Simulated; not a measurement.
# Sc₃In: valence photoemission at five photon energies

Sc₃In, cubic, space group Pm3̄m (No. 221), with a = 4.530 Å. Computed with LDA (a plane-wave cutoff of 420 eV and 8 × 8 × 8 k-points); the density of states was taken on 10 × 10 × 10 k-points. Each shell's density of states is weighted with its atomic cross section and its angular factor (linearly polarised light, analyser at 0°) and broadened (Gaussian of 0.45 eV, Lorentzian of 0.2 eV growing by 0.03 eV per eV of depth).

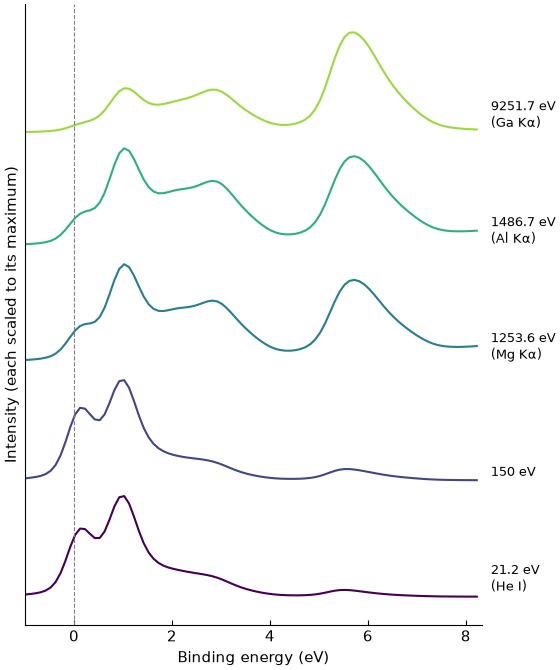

Shares of the plotted intensity:

| photon energy | Sc 3d (%) | In 5s (%) | In 5p (%) | Sc 4s (%) |
| --- | --- | --- | --- | --- |
| 21.2 eV (He I) | 87 | 0 | 11 | 2 |
| 150 eV | 89 | 4 | 1 | 4 |
| 1253.6 eV (Mg Kα) | 12 | 26 | 25 | 18 |
| 1486.7 eV (Al Kα) | 8 | 29 | 27 | 19 |
| 9251.7 eV (Ga Kα) | 0 | 57 | 23 | 18 |

The strongest peak in the plot lies at 1.0 eV for 21.2 eV photons and at 5.7 eV for 9251.7 eV photons. In 5s gives 0 % of the plotted intensity at 21.2 eV and 57 % at 9251.7 eV. Other strong lines lie outside the plot: In 4d at 13.8 eV (with 1253.6, 1486.7 and 9251.7 eV photons) and Sc 3p at 28.0 eV (with 150, 1253.6, 1486.7 and 9251.7 eV photons). Measured levels of such inner shells lie deeper. Spin–orbit coupling, left out here, splits the In 4d line. With the lifetime broadening chosen here, their tails reach into the plot and count in the shares.

The levels are Kohn–Sham ones, so measured peaks can lie elsewhere, and satellites and background are missing. Spin–orbit coupling is left out; with In it would split and shift some states. The structure is taken as given: this run doesn't tell whether it is the form that the compound takes at room conditions.

Measured cost: 3.8 s on 4 threads of Intel Xeon Platinum 8488C (Sapphire Rapids), shared host (SCF, states at listed k-points, bands and DOS, LDA, Sc3In, 4 atoms, k-mesh 8×8×8, cutoff 420 eV, dense mesh 10×10×10).
